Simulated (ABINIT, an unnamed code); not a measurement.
# LaAlH6 (R-3m): Bethe-Salpeter spectra with ABINIT, part 2 of 3

Aim: the absorption spectrum of LaAlH6 (R-3m) with electron-hole interaction, and what each part of the kernel does.

ABINIT 10.8.3.22 (patched build) and the unnamed code; PBEsol and many-body steps on it, plane waves. Known limits of the many-body steps: not at the basis limit; f levels unsure; no spin-orbit coupling; coarse k mesh; bindings not settled in the k mesh.

So far. Step 4 (Self-energy, 2×2×2 mesh, 47 bands, screening to 98 eV): The gap on the mesh goes from 2.30 eV to 3.30 eV, a correction of +1.00 eV. Step 5 (Excitons): The lowest state lies at 3.468 eV, 0.569 eV under the direct gap.

### Step 6. Triplet (no exchange term)

Level of this step: Bethe-Salpeter equation on PBEsol with a scissors shift, plane waves, norm-conserving pseudopotentials (ABINIT).

File run.abi:

```
acell 3*1.0 Angstrom
rprim 
  3.258000458606 1.881007441796 2.097130288200
  -3.258000458606 1.881007441796 2.097130288200
  -0.000000000000 -3.762014883593 2.097130288200
ntypat 3
znucl 57 13 1
natom 8
typat 1 2 3 3 3 3 3 3
xred 
  0.500000000000 0.500000000000 0.500000000000
  0.000000000000 0.000000000000 0.000000000000
  0.939950120000 0.291822870000 0.291822870000
  0.291822870000 0.939950120000 0.291822870000
  0.291822870000 0.291822870000 0.939950120000
  0.060049880000 0.708177130000 0.708177130000
  0.708177130000 0.060049880000 0.708177130000
  0.708177130000 0.708177130000 0.060049880000
pp_dirpath "pseudos"
pseudos "La.upf, Al.upf, H.upf"
ecut 50
ngkpt 2 2 2
nshiftk 1
shiftk 0 0 0
kptopt 1
chksymbreak 0
istwfk *1
occopt 1
irdwfk 1
optdriver 99
bs_calctype 1
mbpt_sciss 0.999 eV
bs_loband 6
nband 20
bs_exchange_term 0
bs_coulomb_term 11
bs_coupling 0
bs_algorithm 1
bs_freq_mesh 0 8 0.05 eV
zcut 0.15 eV
ecuteps 3.6
ecutwfn 25
inclvkb 2
irdscr 1
indata_prefix "in"
outdata_prefix "out"
tmpdata_prefix "tmp"
```

On the command line:

```bash
$ abinit run.abi > log
```

Numbers of over 12 decimals in the logs are rounded to 6 here.

The log of the run:

```text
.Version 10.8.3.22 of ABINIT. v10.8.2 released Aug 2026.

 Symmetries : space group R-3 m (#166); Bravais hR (rhombohedral)
[... echo of the input left out ...]
== DATASET  1 ==================================================================
-   mpi_nproc: 1, omp_nthreads: -1 (-1 if OMP is not activated)

--- !DatasetInfo
iteration_state: {dtset: 1, }
dimensions: {natom: 8, nkpt: 4, mband: 20, nsppol: 1, nspinor: 1, nspden: 1, mpw: 3122, }
cutoff_energies: {ecut:  25.0, pawecutdg:  -1.0, }
electrons: {nelect:   2.00000000E+01, charge:   0.00000000E+00, occopt:   1.00000000E+00, tsmear:   1.00000000E-02, }

 Exciton: Calculation of dielectric properties by solving the Bethe-Salpeter equation
 in frequency domain and reciprocal space on a transitions basis set.
 Based on a program developed by L. Reining, V. Olevano, F. Sottile,
 S. Albrecht, and G. Onida. Incorporated in ABINIT by M. Giantomassi.

.Using double precision arithmetic ; gwpc =  8

[... cell and pseudopotentials left out ...]
--------------------------------------------------------------------------------

 ==== K-mesh for the wavefunctions ====
 Number of points in the irreducible wedge :     4
[... list of points left out ...]
 Together with 12 symmetry operations and time-reversal symmetry
 yields     8 points in the full Brillouin Zone.

 ==== Q-mesh for the screening function ====
 Number of points in the irreducible wedge :     4
[... list of points left out ...]
 Together with 12 symmetry operations and time-reversal symmetry
 yields     8 points in the full Brillouin Zone.

 vcoul_init : cutoff-mode = AUXILIARY_FUNCTION
 q-points for optical limit:   1
     1)      0.000010    0.000020    0.000030
 setmesh: FFT mesh size selected  =    25x   25x   25
          total number of points  =        15625

[...]
average of density, n =  0.038430
 r_s =    1.8383
 omega_plasma =   18.9100 [eV]

. Writing resonant excitonic Hamiltonian on file out_BSR; file size=   0.00 [Gb].
 Direct diagonalization of the resonant excitonic Hamiltonian, Matrix size= 400
. Using LAPACK sequential version.
 Excitonic eigenvalues in eV up to n=   32
   3.43460   3.49622   3.49627   3.50798   3.50800   3.56505   3.65038   3.65039
   3.65807   3.72498   3.80445   3.80447   3.83989   3.89704   3.90898   3.90900
   3.94530   3.94531   3.95677   3.95677   4.01890   4.04500   4.04546   4.04642
   4.04682   4.07170   4.07212   4.16597   4.16598   4.17260   4.18084   4.18084

 First excitonic eigenvalue=    3.43 [eV]
 Last  excitonic eigenvalue=   10.66 [eV]

 GW  direct gap       4.04  0.00 [eV]
 EXC direct gap       3.43  0.00 [eV]
 EXC binding energy   0.60  0.00 [eV]

 Excitonic eigenvalues up to the GW energy gap [eV]
  1 (  3.43  0.00)
  2 (  3.50  0.00)
  3 (  3.50  0.00)
[...]
20 (  3.96  0.00)
 21 (  4.02  0.00)

 Macroscopic dielectric function:
 omega [eV] <KS_RPA_nlf>  <GW_RPA_nlf>  <BSE>
   0.0000   6.5820   0.0000   5.5007   0.0000   6.5283   0.0000
   0.0500   6.5828   0.0052   5.5011   0.0026   6.5291   0.0048
   0.1000   6.5854   0.0103   5.5024   0.0052   6.5315   0.0097
[...]
0.4000   6.6373   0.0422   5.5284   0.0210   6.5800   0.0394
   0.4500   6.6522   0.0478   5.5358   0.0237   6.5939   0.0445

 Writing KS-RPA macroscopic dielectric function without local fields to file: out_RPA_NLF_MDF
 Writing GW-RPA macroscopic dielectric function without local fields to file: out_GW_NLF_MDF
 Writing EXC Macroscopic dielectric function to file: out_EXC_MDF

== END DATASET(S) ==============================================================
================================================================================

 -outvars: echo values of variables after computation  --------
           etotal      0.0000000000E+00
            nband          20
             nkpt           4
          spgroup         166
 [... the other variables as echoed above ...]

 Calculation completed.
```

The lowest triplet lies at 3.435 eV; without spin-orbit coupling triplets are dark, so no spectrum is read.

### Step 7. Beyond Tamm-Dancoff

run.abi, as its differences from that of step 6:

```diff
@@ -34,5 +34,5 @@
 nband 20
-bs_exchange_term 0
+bs_exchange_term 1
 bs_coulomb_term 11
-bs_coupling 0
+bs_coupling 1
 bs_algorithm 1
```

On the command line:

```bash
$ abinit run.abi > log
```

The log of the run:

```text
.Version 10.8.3.22 of ABINIT. v10.8.2 released Aug 2026.

 Symmetries : space group R-3 m (#166); Bravais hR (rhombohedral)
[... echo of the input left out ...]
== DATASET  1 ==================================================================
-   mpi_nproc: 1, omp_nthreads: -1 (-1 if OMP is not activated)

--- !DatasetInfo
iteration_state: {dtset: 1, }
dimensions: {natom: 8, nkpt: 4, mband: 20, nsppol: 1, nspinor: 1, nspden: 1, mpw: 3122, }
cutoff_energies: {ecut:  25.0, pawecutdg:  -1.0, }
electrons: {nelect:   2.00000000E+01, charge:   0.00000000E+00, occopt:   1.00000000E+00, tsmear:   1.00000000E-02, }

 Exciton: Calculation of dielectric properties by solving the Bethe-Salpeter equation
 in frequency domain and reciprocal space on a transitions basis set.
 Based on a program developed by L. Reining, V. Olevano, F. Sottile,
 S. Albrecht, and G. Onida. Incorporated in ABINIT by M. Giantomassi.

.Using double precision arithmetic ; gwpc =  8

[... cell and pseudopotentials left out ...]
--------------------------------------------------------------------------------

 ==== K-mesh for the wavefunctions ====
 Number of points in the irreducible wedge :     4
[... list of points left out ...]
 Together with 12 symmetry operations and time-reversal symmetry
 yields     8 points in the full Brillouin Zone.

 ==== Q-mesh for the screening function ====
 Number of points in the irreducible wedge :     4
[... list of points left out ...]
 Together with 12 symmetry operations and time-reversal symmetry
 yields     8 points in the full Brillouin Zone.

 vcoul_init : cutoff-mode = AUXILIARY_FUNCTION
 q-points for optical limit:   1
     1)      0.000010    0.000020    0.000030
 setmesh: FFT mesh size selected  =    25x   25x   25
          total number of points  =        15625

[...]
q = (  0.000000  0.000000  1.263431) [r.l.u.]
 q = (  0.979874 -0.979874 -0.000000) [r.l.u.]
 q = (  0.565730  0.565730 -1.131461) [r.l.u.]
 q = (  0.630731  0.630731  0.630731) [r.l.u.]
 Number of electrons calculated from density =   19.9981; Expected =   20.0000
 average of density, n =  0.038430
 r_s =    1.8383
 omega_plasma =   18.9100 [eV]

. Writing resonant excitonic Hamiltonian on file out_BSR; file size=   0.00 [Gb].
. Writing coupling excitonic Hamiltonian on file out_BSC; file size=   0.00 [Gb].
. Direct diagonalization of the full excitonic Hamiltonian, Matrix size= 800
. Using LAPACK sequential version to solve FHv = ev with H positive definite.
 First excitonic eigenvalue:    3.47 [eV].
 Last  excitonic eigenvalue:   10.66 [eV].

 GW  direct gap       4.04  0.00 [eV]
 EXC direct gap       3.47  0.00 [eV]
 EXC binding energy   0.57  0.00 [eV]

 Excitonic eigenvalues up to the GW energy gap [eV]
401 (  3.47  0.00)
402 (  3.57  0.00)
403 (  3.57  0.00)
[...]
420 (  3.98  0.00)
421 (  4.04  0.00)

 Macroscopic dielectric function:
 omega [eV] <KS_RPA_nlf>  <GW_RPA_nlf>  <BSE>
   0.0000   6.5820   0.0000   5.5007   0.0000   6.0134   0.0000
   0.0500   6.5828   0.0052   5.5011   0.0026   6.0141   0.0039
   0.1000   6.5854   0.0103   5.5024   0.0052   6.0160   0.0078
[...]
0.4000   6.6373   0.0422   5.5284   0.0210   6.0551   0.0317
   0.4500   6.6522   0.0478   5.5358   0.0237   6.0662   0.0358

 Writing KS-RPA macroscopic dielectric function without local fields to file: out_RPA_NLF_MDF
 Writing GW-RPA macroscopic dielectric function without local fields to file: out_GW_NLF_MDF
 Writing EXC Macroscopic dielectric function to file: out_EXC_MDF

== END DATASET(S) ==============================================================
================================================================================

 -outvars: echo values of variables after computation  --------
           etotal      0.0000000000E+00
            nband          20
             nkpt           4
          spgroup         166
 [... the other variables as echoed above ...]

 Calculation completed.
```

This step gave:

```yaml
direct_gap_of_the_transition_levels: 4.037 eV
transitions_in_the_window: 400
lowest_state: 3.47 eV
binding_of_the_lowest_state_below_the_direct_gap: 0.5673 eV
coulomb_term_of_one_mesh_cell: 0.5942 eV
```

The binding is 0.95 times the screened Coulomb term of one mesh cell (0.59 eV), so it is not shown settled.

The lowest state lies at 3.470 eV, 0.567 eV under the direct gap.

### Step 8. RPA with local fields (no direct term)

run.abi, as its differences from that of step 7:

```diff
@@ -33,8 +33,8 @@
 bs_loband 6
-nband 20
+nband 24
 bs_exchange_term 1
-bs_coulomb_term 11
-bs_coupling 1
-bs_algorithm 1
-bs_freq_mesh 0 8 0.05 eV
+bs_coulomb_term 0
+bs_coupling 0
+bs_algorithm 2
+bs_freq_mesh 0 10 0.1 eV
 zcut 0.15 eV
@@ -44,2 +44,4 @@
 irdscr 1
+bs_haydock_niter 300
+bs_haydock_tol -0.02 0
 indata_prefix "in"
```

On the command line:

```bash
$ abinit run.abi > log
```

The log of the run:

```text
.Version 10.8.3.22 of ABINIT. v10.8.2 released Aug 2026.

 Symmetries : space group R-3 m (#166); Bravais hR (rhombohedral)
[... echo of the input left out ...]
== DATASET  1 ==================================================================
-   mpi_nproc: 1, omp_nthreads: -1 (-1 if OMP is not activated)

--- !DatasetInfo
iteration_state: {dtset: 1, }
dimensions: {natom: 8, nkpt: 4, mband: 24, nsppol: 1, nspinor: 1, nspden: 1, mpw: 3122, }
cutoff_energies: {ecut:  25.0, pawecutdg:  -1.0, }
[...]
0.1000   8.0406   0.0112   6.7827   0.0058   6.4173   0.0048
   0.2000   8.0517   0.0225   6.7884   0.0115   6.4221   0.0096
[...]
0.8000   8.2842   0.0975   6.9062   0.0484   6.5203   0.0403
   0.9000   8.3536   0.1123   6.9406   0.0553   6.5489   0.0459

== END DATASET(S) ==============================================================
================================================================================

 -outvars: echo values of variables after computation  --------
           etotal      0.0000000000E+00
            nband          24
             nkpt           4
          spgroup         166
 [... the other variables as echoed above ...]

 Calculation completed.
```

Numbers from this step:

- direct gap of the transition levels: 4.037 eV
- transitions in the window: 560

### Step 9. Dielectric constant by perturbation theory

This step: unnamed code; DFT, PBEsol, linear response to an electric field, plane waves, PAW.

ε∞ sets how strongly the crystal screens. Perturbation theory gives it with local fields and without a sum over empty bands.

File input.yaml:

```yaml
crystal:
  lattice:
    - [3.2580004586, 1.8810074418, 2.0971302882]
    - [-3.2580004586, 1.8810074418, 2.0971302882]
    - [0.0, -3.7620148836, 2.0971302882]
  atoms:
    - { symbol: La, position: [0.5, 0.5, 0.5] }
    - { symbol: Al, position: [0.0, 0.0, 0.0] }
    - { symbol: H, position: [0.93995012, 0.29182287, 0.29182287] }
    - { symbol: H, position: [0.29182287, 0.93995012, 0.29182287] }
    - { symbol: H, position: [0.29182287, 0.29182287, 0.93995012] }
    - { symbol: H, position: [0.06004988, 0.70817713, 0.70817713] }
    - { symbol: H, position: [0.70817713, 0.06004988, 0.70817713] }
    - { symbol: H, position: [0.70817713, 0.70817713, 0.06004988] }
kpoints:
  mp_grid: { grid: [6, 6, 6] }
hamiltonian:
  xc: pbesol
scf:
  occupations: { method: fixed }
dielectric: {}
```

On the command line:

```bash
$ dft run input.yaml --threads 1 --pin off --max-ram 1382MiB --backend cpu --events-out ev --progress --plain --runs-dir out
```

The log of the run:

```text
Engine: dft, aarch64-unknown-linux-gnu
Pseudopotentials: kind: paw
Pseudopotential: La, paw, valence charge 11, recommended cutoff 420 eV (normal), La.paw
Pseudopotential: Al, paw, valence charge 3, recommended cutoff 420 eV (normal), Al.paw
Pseudopotential: H, paw, valence charge 1, recommended cutoff 420 eV (normal), H.paw
Functional definition: PBEsol
  exchange = pbesol_x
  correlation = pbesol_c
[...]
site 4:
[...]
site 5:
[...]
site 6:
[...]
0.08782   -0.05070   -1.13016
    site 7:
        -0.57921   -0.00000    0.00000
        -0.00000   -1.42447   -0.02526
         0.00000    0.10141   -1.13016
  Z* charge neutrality: 3.663e-3 e pre-enforcement
  solved inside a basis spanned on kpoints, on 6×6×6 k-points, its susceptibility summed on 10×10×10: ε∞ is read to err by 2.3e-2, Z* by 2.3e-2 e (field_mesh: kpoints solves on kpoints); Z* is corrected for what the basis lacks
[key lines of the parts left out:]
SCF converged after 8 iterations
Free energy (F): -6782.519949 eV
Fermi energy:    5.334035 eV
```

Elapsed: 66 s, on 1 thread; peak memory 0.61 GiB.

The field response gives a mean ε∞ of 6.44, which the model screening below takes as its input.

### Step 10. Model screening

This step: ABINIT 10.8.3.22 (patched build); Bethe-Salpeter equation on PBEsol with a scissors shift, plane waves, norm-conserving pseudopotentials.

run.abi, as its differences from that of step 8:

```diff
@@ -35,3 +35,3 @@
 bs_exchange_term 1
-bs_coulomb_term 0
+bs_coulomb_term 21
 bs_coupling 0
@@ -43,3 +43,4 @@
 inclvkb 2
-irdscr 1
+mdf_epsinf 6.44
+irdden 1
 bs_haydock_niter 300
```

On the command line:

```bash
$ abinit run.abi > log
```

The log of the run:

```text
.Version 10.8.3.22 of ABINIT. v10.8.2 released Aug 2026.

 Symmetries : space group R-3 m (#166); Bravais hR (rhombohedral)
[... echo of the input left out ...]
== DATASET  1 ==================================================================
-   mpi_nproc: 1, omp_nthreads: -1 (-1 if OMP is not activated)

--- !DatasetInfo
iteration_state: {dtset: 1, }
dimensions: {natom: 8, nkpt: 4, mband: 24, nsppol: 1, nspinor: 1, nspden: 1, mpw: 3122, }
cutoff_energies: {ecut:  25.0, pawecutdg:  -1.0, }
[...]
0.1000   8.0406   0.0112   6.7827   0.0058   7.7380   0.0093
   0.2000   8.0517   0.0225   6.7884   0.0115   7.7473   0.0187
[...]
0.8000   8.2842   0.0975   6.9062   0.0484   7.9402   0.0803
   0.9000   8.3536   0.1123   6.9406   0.0553   7.9973   0.0921

== END DATASET(S) ==============================================================
================================================================================

 -outvars: echo values of variables after computation  --------
           etotal      0.0000000000E+00
            nband          24
             nkpt           4
          spgroup         166
 [... the other variables as echoed above ...]

 Calculation completed.
```

This step gave:

```yaml
direct_gap_of_the_transition_levels: 4.037 eV
transitions_in_the_window: 560
coulomb_term_of_one_mesh_cell: 0.7464 eV
```

The ε₂ has structure finer than the step of the table below, so its rows give means over 0.5 eV, whole bins alone (the curve runs from 0 to 10 eV). Peaks (eV: height): BSE 4.10: 28.3, 5.90: 14.1, 8.30: 8.94; no electron-hole interaction 4.70: 22.3, 5.10: 22.1, 6.50: 12.7, 7.90: 7.62, 8.90: 10.3; Kohn-Sham, no shift 3.70: 22.2, 4.10: 22.1, 5.50: 12.7, 6.90: 7.61, 7.90: 10.3.

Mean over the three Cartesian directions of q; broadening 0.15 eV; transition window only. Limits: finite bands, cutoff and mesh; f levels unsure; no spin-orbit coupling; coarse k mesh; exciton not shown settled in the k mesh. Table of ε₂ by photon energy; means over each step:

```
photon energy (eV)     BSE  no electron-hole interaction  Kohn-Sham, no shift
               0.5  0.0479                        0.0292               0.0576
               1.0   0.105                        0.0622                0.128
               1.5   0.184                         0.104                0.233
               2.0   0.316                         0.164                0.429
               2.5   0.593                         0.261                0.948
               3.0    1.50                         0.452                 3.95
               3.5    8.30                         0.968                 17.3
               4.0    22.9                          3.98                 19.1
               4.5    14.2                          17.3                 5.83
               5.0    3.84                          19.1                 4.26
               5.5    5.75                          5.82                 10.2
               6.0    10.4                          4.27                 5.21
               6.5    4.46                          10.2                 4.31
               7.0    5.73                          5.22                 6.10
               7.5    5.51                          4.32                 5.85
               8.0    6.92                          6.10                 8.20
               8.5    5.91                          5.86                 4.74
               9.0    4.06                          8.20                 4.79
               9.5    2.71                          4.75                 1.82
```

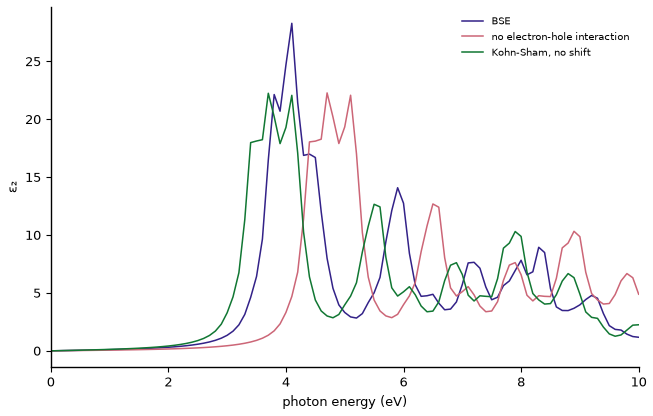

ε₂ against photon energy.

### Step 11. Empty states on the mesh, 4×4×4 mesh, 30 bands

This step: DFT, PBEsol, plane waves, norm-conserving pseudopotentials.

run.abi, as its differences from that of step 10:

```diff
@@ -21,28 +21,15 @@
 ecut 50
-ngkpt 2 2 2
+ngkpt 4 4 4
 nshiftk 1
-shiftk 0 0 0
-kptopt 1
+shiftk 0.11 0.21 0.31
+kptopt 3
 chksymbreak 0
+iscf -2
+irdden 1
 istwfk *1
-occopt 1
-irdwfk 1
-optdriver 99
-bs_calctype 1
-mbpt_sciss 0.999 eV
-bs_loband 6
-nband 24
-bs_exchange_term 1
-bs_coulomb_term 21
-bs_coupling 0
-bs_algorithm 2
-bs_freq_mesh 0 10 0.1 eV
-zcut 0.15 eV
-ecuteps 3.6
-ecutwfn 25
-inclvkb 2
-mdf_epsinf 6.44
-irdden 1
-bs_haydock_niter 300
-bs_haydock_tol -0.02 0
+nband 30
+nbdbuf 4
+tolwfr 1e-09
+nstep 60
+prtvol 0
 indata_prefix "in"
```

On the command line:

```bash
$ abinit run.abi > log
```

The log of the run:

```text
.Version 10.8.3.22 of ABINIT. v10.8.2 released Aug 2026.

 Symmetries : space group R-3 m (#166); Bravais hR (rhombohedral)
[... echo of the input left out ...]
== DATASET  1 ==================================================================
-   mpi_nproc: 1, omp_nthreads: -1 (-1 if OMP is not activated)

--- !DatasetInfo
iteration_state: {dtset: 1, }
dimensions: {natom: 8, nkpt: 64, mband: 30, nsppol: 1, nspinor: 1, nspden: 1, mpw: 8810, }
cutoff_energies: {ecut:  50.0, pawecutdg:  -1.0, }
[...]
0.08673    0.08712    0.22618    0.26496    0.26839    0.26999    0.27006    0.27696
   0.27721    0.28184    0.28435    0.28694    0.37717    0.39991    0.40603    0.44503
   0.45555    0.50987    0.54584    0.55722    0.57508    0.58129
 prteigrs : prtvol=0 or 1, do not print more k-points.

== END DATASET(S) ==============================================================
================================================================================

 -outvars: echo values of variables after computation  --------
            nband          30
             nkpt          64
          spgroup         166
 [... the other variables as echoed above ...]

 Calculation completed.
```

Numbers from this step:

- gap: 2.485 eV
- k of the valence top: -0.4725, 0.0525, 0.0775
- k of the conduction bottom: 0.0275, 0.0525, 0.0775
- least direct gap: 2.965 eV
- k points computed: 64
- lowest point of the top converged band, above the valence top: 9.338 eV

On this mesh the gap is 2.485 eV.

[end of part 2 of 3]

[Paths, hosts, dates, memory and timing lines, banners, echoed tables and standing remarks are left out of the program output.]

[Logs are printed without paths, hosts, clocks, repeated set-up lines and the standing remarks that a program may print on its own settings, such as how far it seeks lower states.]

[Runs of the session that timed out or met a known fault of the program may be left out.]

[Hosts, paths, dates, database ids (printed as entryN), source tags and the programs' standing remarks are cut or masked in the printed files.]

[G0W0 gaps are taken among the corrected bands and points alone; a level outside them can change the order at an edge.]

[Where the unnamed code stands beside ABINIT at settings called matched, ABINIT's density can come from a denser mesh and the files from another edition; pairs whose starting gaps differed by over 0.03 eV were left out, so agreement reads better than it is.]
